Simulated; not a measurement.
# NaF (Villiaumite): optics runs under varied settings

Which of these optics inputs for NaF (Villiaumite) end well? Each is run as it stands.

Computed with an electronic-structure code (plane waves, PAW; the settings change from run to run, as each input shows, unless a step's input says otherwise).

## 1. The system as given

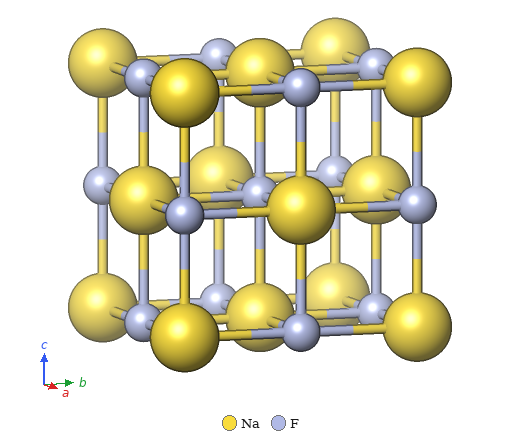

The starting structure, seen slightly off an axis (sodium yellow, fluorine light blue). Atoms on the faces are drawn again on the opposite ones. The cell drawn here is the conventional one.

Structure file:

```cif
data_structure
_symmetry_space_group_name_H-M 'Fm-3m'
_symmetry_Int_Tables_number 225
_cell_length_a 4.5945
_cell_length_b 4.5945
_cell_length_c 4.5945
_cell_angle_alpha 90.000
_cell_angle_beta 90.000
_cell_angle_gamma 90.000
_cell_volume 96.99
loop_
_atom_site_label
_atom_site_type_symbol
_atom_site_symmetry_multiplicity
_atom_site_Wyckoff_symbol
_atom_site_fract_x
_atom_site_fract_y
_atom_site_fract_z
_atom_site_occupancy
Na1 Na 4 a 0.00000 0.00000 0.00000 1
F1 F 4 b 0.50000 0.00000 0.00000 1
```

Cell and atoms come from an earlier r2SCAN relaxation.

For scale, an earlier run with the standard settings (PBE, 8×8×8, gaussian width 0.1 eV, scissors 0 eV) gave ε∞ 1.92; tallest peak of ε₂: 2.8 at 13.95 eV.

## 2. Try 1

The input, input.yaml:

```yaml
crystal:
  lattice:
    - [0.0, 2.2972417931, 2.2972417931]
    - [2.2972417931, 0.0, 2.2972417931]
    - [2.2972417931, 2.2972417931, 0.0]
  atoms:
    - { symbol: Na, position: [0.0, 0.0, 0.0] }
    - { symbol: F, position: [0.5, 0.5, 0.5] }
kpoints:
  mp_grid: { grid: [8, 8, 8] }
hamiltonian:
  xc: lda
scf:
  occupations: { method: fixed }
output:
  optics:
    e_range: [0.5, 15]
    de: 0.1
    sigma: 5
    scissors: 0.6
    scheme: gaussian
    bands: auto
```

On the command line:

```sh
$ dft run input.yaml --threads 4 --pin off --max-ram 3686MiB --backend cpu --events-out ev --progress --plain --runs-dir out
```

Log (excerpt; [...] marks lines left out):

```text
Warning: RAYON_NUM_THREADS=4 ignored (pool sized by the plan → 4); use --threads N
[...]
Pseudopotentials: kind: paw
Pseudopotential: Na, paw, valence charge 9, recommended cutoff 420 eV (normal), Na.paw
Pseudopotential: F, paw, valence charge 7, recommended cutoff 420 eV (normal), F.paw
Functional definition: SPW92
[...]
Crystal: 2 atoms, lattice volume = 24.247 Å³
Basis set: ecut = 420 eV, 459 PW (Γ)
Bands: 12, of which v1, the nominal top of the filled ones, is band 8 counted from 1 (7 counted from 0)
Symmetry: 48 space group operations
Space group: Fm-3m (ITA 225), of the structure as read, at distance tolerance 2.9e-5 Å
k-points: 29 of 512
[...]
SCF iter   1: F=—  HF=-2263.100456 eV  |F-HF|=—  |Δ(HF+E_count)|=         —  Δρ=1.93e-2  dr2=6.25e-2  ethr=1.77e-3  ⟨swp⟩=4.6  Hψ=1688  notcnv=0  defer=54
[...]
SCF iter   8: F=-2263.077165 eV  HF=-2263.077165 eV  |F-HF|=0.00e0  |Δ(HF+E_count)|=  1.36e-11  Δρ=1.78e-8  dr2=2.07e-14  ethr=1.00e-12  ⟨swp⟩=2.9  Hψ=1055  notcnv=0
[...]
NSCF: frozen V_eff on 29 k-points
[...]
SCF converged after 8 iterations
Free energy (F): -2263.077165 eV
[...]
E sigma→0 (E₀):  -2263.077165 eV
Fermi energy:    0.769367 eV
[...]
--- Band table (eV; the first three rows and the last of 29) ---
  k-point 0: bands = ["-45.4839", "-18.0435", "-17.9383", "-17.9383", "-17.9383", "0.7694", "0.7694", "0.7694", "6.8822", "19.5037", "19.5037", "19.5037"]
[...]
```

Wall time 2.2 s (4 threads of Arm Neoverse V1, shared host); peak memory 0.34 GiB.

optics.tsv begins:

```
# eps_inf(xx yy zz) = 2.024462 2.024462 2.024462
# eps_inf_bands = all
# eps_inf_summed_bands(xx yy zz) = 2.009309 2.009309 2.009309
# eps_inf_completed(xx yy zz) = 2.024462 2.024462 2.024462
# eps2_relative_error = 0.0021
# eps_inf_relative_error = 0.0042
# f_sum_n_eff(xx yy zz) = 10.686190 10.686190 10.686190 of n_electrons = 16.000000
# n_bands = 49
# n_bands_set_by = photon_energy
# valid_up_to_ev = 60.984827
# least_direct_gap_ev = 6.112826e0 at k(fractional) = 0.000000 0.000000 0.000000, k_point = 0, channel = 0, bands = 7 8 (counted from 0)
```

The dielectric function from optics.tsv (isotropic), one row in 4:

```
E (eV)  ε₂ xx  ε₁ xx
  0.50   0.01   2.01
  0.90   0.02   2.01
  1.30   0.03   2.02
  1.70   0.04   2.03
  2.10   0.06   2.04
  2.50   0.07   2.05
  2.90   0.09   2.06
  3.30   0.11   2.07
  3.70   0.13   2.08
  4.10   0.16   2.09
  4.50   0.19   2.10
  4.90   0.22   2.11
  5.30   0.25   2.12
  5.70   0.29   2.13
  6.10   0.32   2.13
  6.50   0.37   2.13
  6.90   0.41   2.13
  7.30   0.45   2.13
  7.70   0.50   2.12
  8.10   0.54   2.11
  8.50   0.59   2.09
  8.90   0.63   2.07
  9.30   0.67   2.05
  9.70   0.72   2.02
 10.10   0.76   1.99
 10.50   0.80   1.96
 10.90   0.83   1.92
 11.30   0.86   1.88
 11.70   0.89   1.84
 12.10   0.92   1.79
 12.50   0.94   1.74
 12.90   0.96   1.70
 13.30   0.97   1.65
 13.70   0.98   1.60
 14.10   0.99   1.55
 14.50   1.00   1.51
 14.90   1.00   1.46
```

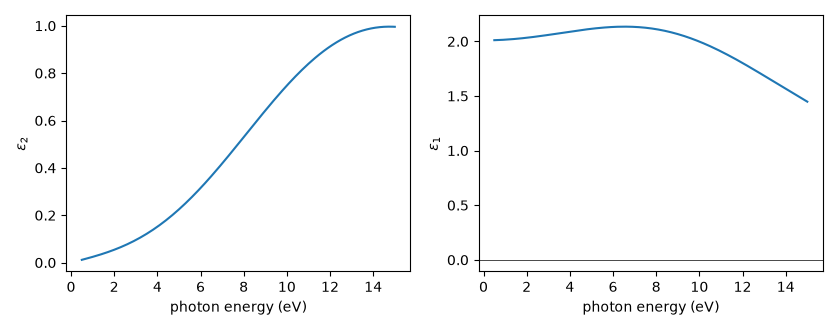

ε₂ and ε₁ against photon energy, from the bands summed.

Tallest peaks of ε₂: 1.0 at 14.70 eV.

**Diagnosis.** The run ends without an error, but its result can't be used. A broadening of 5 eV washes out every line. Cure: take about 0.1 eV.

## 3. Try 2

Changes to input.yaml since step 2:

```diff
@@ -9,5 +9,5 @@
 kpoints:
-  mp_grid: { grid: [8, 8, 8] }
+  mp_grid: { grid: [4, 4, 4] }
 hamiltonian:
-  xc: lda
+  xc: pbe
 scf:
@@ -16,7 +16,7 @@
   optics:
-    e_range: [0.5, 15]
-    de: 0.1
-    sigma: 5
-    scissors: 0.6
-    scheme: gaussian
+    e_range: [0, 20]
+    de: 40
+    sigma: 0.25
+    scissors: 2.5
+    scheme: fermi_dirac
     bands: auto
```

On the command line:

```sh
$ dft run input.yaml --threads 4 --pin off --max-ram 3686MiB --backend cpu --events-out ev --progress --plain --runs-dir out
```

Log (excerpt; [...] marks lines left out):

```text
Warning: RAYON_NUM_THREADS=4 ignored (pool sized by the plan → 4); use --threads N
[...]
[... 3 set-up lines as earlier in the session ...]
Functional definition: PBE
[...]
Crystal: 2 atoms, lattice volume = 24.247 Å³
Basis set: ecut = 420 eV, 459 PW (Γ)
Bands: 12, of which v1, the nominal top of the filled ones, is band 8 counted from 1 (7 counted from 0)
[... 2 set-up lines as earlier in the session ...]
k-points: 8 of 64
[...]
SCF iter   1: F=—  HF=-2297.413135 eV  |F-HF|=—  |Δ(HF+E_count)|=         —  Δρ=9.07e-4  dr2=1.36e-4  ethr=1.77e-3  ⟨swp⟩=4.8  Hψ=473  notcnv=0  defer=13
[...]
SCF iter  10: F=-2297.412801 eV  HF=-2297.412801 eV  |F-HF|=0.00e0  |Δ(HF+E_count)|=  3.32e-11  Δρ=2.06e-8  dr2=7.28e-14  ethr=1.00e-12  ⟨swp⟩=2.6  Hψ=384  notcnv=0
[...]
NSCF: frozen V_eff on 8 k-points
[...]
NSCF: frozen V_eff on 1 k-points
[...]
SCF converged after 10 iterations
Free energy (F): -2297.412801 eV
[...]
E sigma→0 (E₀):  -2297.412801 eV
Fermi energy:    1.218001 eV
[...]
--- Band table (eV; the first three rows and the last of 8) ---
  k-point 0: bands = ["-45.7954", "-17.9869", "-17.6554", "-17.6554", "-17.6554", "1.2180", "1.2180", "1.2180", "7.6730", "20.3889", "20.3889", "20.3889"]
[...]
```

Wall time 1.5 s (4 threads of Arm Neoverse V1, shared host); peak memory 0.41 GiB.

optics.tsv begins:

```
# eps_inf(xx yy zz) = 1.789703 1.789703 1.789703
# eps_inf_bands = all
# eps_inf_summed_bands(xx yy zz) = 1.761199 1.761199 1.761199
# eps_inf_completed(xx yy zz) = 1.789703 1.789703 1.789703
# eps2_relative_error = 0.0033
# eps_inf_relative_error = 0.0048
# f_sum_n_eff(xx yy zz) = 9.081161 9.081161 9.081161 of n_electrons = 16.000000
# n_bands = 34
# n_bands_set_by = photon_energy
# valid_up_to_ev = 55.231202
# least_direct_gap_ev = 6.455032e0 at k(fractional) = 0.000000 0.000000 0.000000, k_point = 0, channel = 0, bands = 7 8 (counted from 0)
```

The dielectric function from optics.tsv (isotropic):

```
E (eV)  ε₂ xx  ε₁ xx
  0.00   0.00   1.76
```

Diagnosis: No error, yet the numbers are spoiled by the input. The energy step is wider than the whole range. Cure: take a step of about 0.05 eV.

## 4. Try 3

Changes to input.yaml since step 3:

```diff
@@ -11,3 +11,3 @@
 hamiltonian:
-  xc: pbe
+  xc: pbesol
 scf:
@@ -16,7 +16,7 @@
   optics:
-    e_range: [0, 20]
-    de: 40
-    sigma: 0.25
+    e_range: [2, 10]
+    de: 0.05
+    sigma: 0.4
     scissors: 2.5
-    scheme: fermi_dirac
+    scheme: gaussian
     bands: auto
```

On the command line:

```sh
$ dft run input.yaml --threads 4 --pin off --max-ram 3686MiB --backend cpu --events-out ev --progress --plain --runs-dir out
```

Log (excerpt; [...] marks lines left out):

```text
Warning: RAYON_NUM_THREADS=4 ignored (pool sized by the plan → 4); use --threads N
[...]
[... 3 set-up lines as earlier in the session ...]
Functional definition: PBEsol
[...]
Crystal: 2 atoms, lattice volume = 24.247 Å³
Basis set: ecut = 420 eV, 459 PW (Γ)
Bands: 12, of which v1, the nominal top of the filled ones, is band 8 counted from 1 (7 counted from 0)
[... 2 set-up lines as earlier in the session ...]
k-points: 8 of 64
[...]
SCF iter   1: F=—  HF=-2278.927635 eV  |F-HF|=—  |Δ(HF+E_count)|=         —  Δρ=1.16e-2  dr2=1.97e-2  ethr=1.77e-3  ⟨swp⟩=4.8  Hψ=470  notcnv=0  defer=13
[...]
SCF iter   8: F=-2278.920190 eV  HF=-2278.920190 eV  |F-HF|=3.64e-12  |Δ(HF+E_count)|=  3.04e-10  Δρ=1.48e-7  dr2=3.61e-12  ethr=1.00e-12  ⟨swp⟩=3.0  Hψ=427  notcnv=0
[...]
NSCF: frozen V_eff on 8 k-points
[...]
NSCF: frozen V_eff on 1 k-points
[...]
SCF converged after 8 iterations
Free energy (F): -2278.920190 eV
[...]
E sigma→0 (E₀):  -2278.920190 eV
Fermi energy:    1.122446 eV
[...]
--- Band table (eV; the first three rows and the last of 8) ---
  k-point 0: bands = ["-45.5484", "-17.9674", "-17.5776", "-17.5776", "-17.5776", "1.1224", "1.1224", "1.1224", "7.4376", "20.1316", "20.1316", "20.1316"]
[...]
```

It took 1.3 s on 4 threads of Arm Neoverse V1, shared host; peak memory 0.36 GiB.

optics.tsv begins:

```
# eps_inf(xx yy zz) = 1.807511 1.807511 1.807511
# eps_inf_bands = all
# eps_inf_summed_bands(xx yy zz) = 1.778830 1.778830 1.778830
# eps_inf_completed(xx yy zz) = 1.807511 1.807511 1.807511
# eps2_relative_error = 0.0023
# eps_inf_relative_error = 0.0048
# f_sum_n_eff(xx yy zz) = 9.068594 9.068594 9.068594 of n_electrons = 16.000000
# n_bands = 34
# n_bands_set_by = photon_energy
# valid_up_to_ev = 56.611789
# least_direct_gap_ev = 6.315161e0 at k(fractional) = 0.000000 0.000000 0.000000, k_point = 0, channel = 0, bands = 7 8 (counted from 0)
```

The dielectric function from optics.tsv (isotropic), one row in 3:

```tsv
E (eV)	ε₂ xx	ε₁ xx
8.00	0.00	2.14
8.15	0.00	2.18
8.30	0.01	2.22
8.45	0.02	2.28
8.60	0.06	2.34
8.75	0.11	2.41
8.90	0.19	2.45
9.05	0.29	2.47
9.20	0.37	2.46
9.35	0.44	2.43
9.50	0.50	2.40
9.65	0.54	2.37
9.80	0.57	2.33
9.95	0.60	2.30
```

## 5. Try 4

Changes to input.yaml since step 4:

```diff
@@ -16,7 +16,7 @@
   optics:
-    e_range: [2, 10]
+    e_range: [0, 10]
     de: 0.05
     sigma: 0.4
-    scissors: 2.5
-    scheme: gaussian
-    bands: auto
+    scissors: 0
+    scheme: fermi_dirac
+    bands: { spectra_wanted_up_to: 10 }
```

On the command line:

```sh
$ dft run input.yaml --threads 4 --pin off --max-ram 3686MiB --backend cpu --events-out ev --progress --plain --runs-dir out
```

Log (excerpt; [...] marks lines left out):

```text
Warning: RAYON_NUM_THREADS=4 ignored (pool sized by the plan → 4); use --threads N
[...]
[... 4 set-up lines as earlier in the session ...]
[...]
Crystal: 2 atoms, lattice volume = 24.247 Å³
Basis set: ecut = 420 eV, 459 PW (Γ)
Bands: 12, of which v1, the nominal top of the filled ones, is band 8 counted from 1 (7 counted from 0)
[... 2 set-up lines as earlier in the session ...]
k-points: 8 of 64
[...]
SCF iter   1: F=—  HF=-2278.927635 eV  |F-HF|=—  |Δ(HF+E_count)|=         —  Δρ=1.16e-2  dr2=1.97e-2  ethr=1.77e-3  ⟨swp⟩=4.8  Hψ=470  notcnv=0  defer=13
[...]
SCF iter   8: F=-2278.920190 eV  HF=-2278.920190 eV  |F-HF|=3.64e-12  |Δ(HF+E_count)|=  3.04e-10  Δρ=1.48e-7  dr2=3.61e-12  ethr=1.00e-12  ⟨swp⟩=3.0  Hψ=427  notcnv=0
[...]
NSCF: frozen V_eff on 8 k-points
[...]
NSCF: frozen V_eff on 1 k-points
[...]
SCF converged after 8 iterations
Free energy (F): -2278.920190 eV
[...]
E sigma→0 (E₀):  -2278.920190 eV
Fermi energy:    1.122446 eV
[...]
--- Band table (eV; the first three rows and the last of 8) ---
  k-point 0: bands = ["-45.5484", "-17.9674", "-17.5776", "-17.5776", "-17.5776", "1.1224", "1.1224", "1.1224", "7.4376", "20.1316", "20.1316", "20.1316"]
[...]
```

Run time: 1.3 s. Hardware: 4 threads of Arm Neoverse V1, shared host; peak memory 0.32 GiB.

optics.tsv begins:

```
# eps_inf(xx yy zz) = 1.942066 1.942066 1.942066
# eps_inf_bands = all
# eps_inf_summed_bands(xx yy zz) = 1.789960 1.789960 1.789960
# eps_inf_completed(xx yy zz) = 1.942066 1.942066 1.942066
# eps2_relative_error = 0.0029
# eps_inf_relative_error = 0.0087
# f_sum_n_eff(xx yy zz) = 4.122699 4.122699 4.122699 of n_electrons = 16.000000
# n_bands = 15
# n_bands_set_by = photon_energy
# valid_up_to_ev = 19.956094
# least_direct_gap_ev = 6.315161e0 at k(fractional) = 0.000000 0.000000 0.000000, k_point = 0, channel = 0, bands = 7 8 (counted from 0)
```

The dielectric function from optics.tsv (isotropic), one row in 8:

```
E (eV)  ε₂ xx  ε₁ xx
  4.05   0.00   1.91
  4.45   0.00   1.95
  4.85   0.01   1.99
  5.25   0.02   2.06
  5.65   0.06   2.14
  6.05   0.13   2.22
  6.45   0.26   2.28
  6.85   0.39   2.29
  7.25   0.51   2.25
  7.65   0.60   2.19
  8.05   0.67   2.13
  8.45   0.72   2.08
  8.85   0.76   2.04
  9.25   0.80   2.00
  9.65   0.84   1.97
```

The columns hold the bands summed alone, whose ε₁ at zero energy is 1.79, below the completed ε∞ of 1.94.

## 6. How the runs ended

```tsv
try	settings	ended	result	fault	time
1	LDA, 8×8×8, gaussian width 5 eV, scissors 0.6 eV	converged	ε∞ 2.02; tallest peak of ε₂: 1.0 at 14.70 eV (range ends at 15.0 eV)	a broadening of 5 eV washes out every line	2.2 s
2	PBE, 4×4×4, fermi-dirac width 0.25 eV, scissors 2.5 eV	converged	ε∞ 1.79; tallest peak of ε₂: no peak	the energy step is wider than the whole range	1.5 s
3	PBEsol, 4×4×4, gaussian width 0.4 eV, scissors 2.5 eV	converged	ε∞ 1.81; tallest peak of ε₂: no peak (range ends at 10.0 eV)		1.3 s
4	PBEsol, 4×4×4, fermi-dirac width 0.4 eV, scissors 0 eV	converged	ε∞ 1.94; tallest peak of ε₂: no peak (range ends at 10.0 eV)		1.3 s
```

**Reading.** 4 converged. Among the runs without a faulty setting ε∞ spans 1.81 (PBEsol, scissors 2.5 eV) to 1.94 (PBEsol, scissors 0 eV); the larger shift screens less. These values shouldn't be quoted for the material: the settings weren't chosen for accuracy.
